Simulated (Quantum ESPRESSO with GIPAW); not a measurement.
# Parts of the ¹⁷O shielding in ZrO₂

ZrO₂ (space group P2₁/c, No. 14). GIPAW with PBEsol, as programmed for Quantum ESPRESSO, gave the shielding tensors, after the atoms had been relaxed in the given cell. The method adds up four parts: the currents of the core electrons, of the valence electrons as smooth waves, and two corrections for what these waves miss close to the nucleus, one diamagnetic and one paramagnetic.

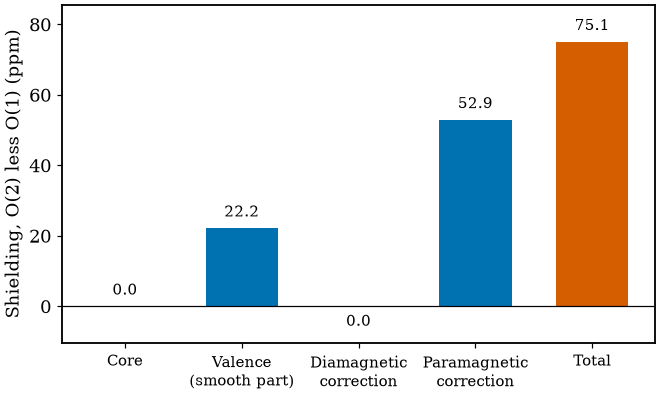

```
site                  neighbours   core  valence  diamagnetic corr. paramagnetic corr. shielding (ppm)
O(1)  three Zr at 2.05 to 2.16 Å  270.5    −63.5               17.6              −426.1           −201.5
O(2)   four Zr at 2.15 to 2.26 Å  270.5    −41.3               17.6              −373.2           −126.4
```

O(2) is shielded by 75.1 ppm more than O(1). Most of this, 52.9 ppm, comes from the paramagnetic correction. The core, though it shields strongly, is taken from the free atom and drops out of the difference. The paramagnetic part depends on how easily the field mixes filled with empty states around the atom, which is where neighbours and bonds tell.

Values given without a source come from calculations.

Measured cost of this study's runs, whether or not they are used above (PBEsol, ZrO2, 12 atoms, k-mesh 4×4×4, cutoff 55 Ry), all on 4 MPI ranks of Arm Neoverse V1, shared host:

| program | run | wall time |
| --- | --- | --- |
| Quantum ESPRESSO's pw.x | SCF | 2.8 min |
| Quantum ESPRESSO's gipaw.x | NMR shieldings | 21 min |

Each time is that of one step. Some steps read the files of earlier runs, which need not all be listed here.

[This study's Quantum ESPRESSO runs used a patched development version (8.0dev).]
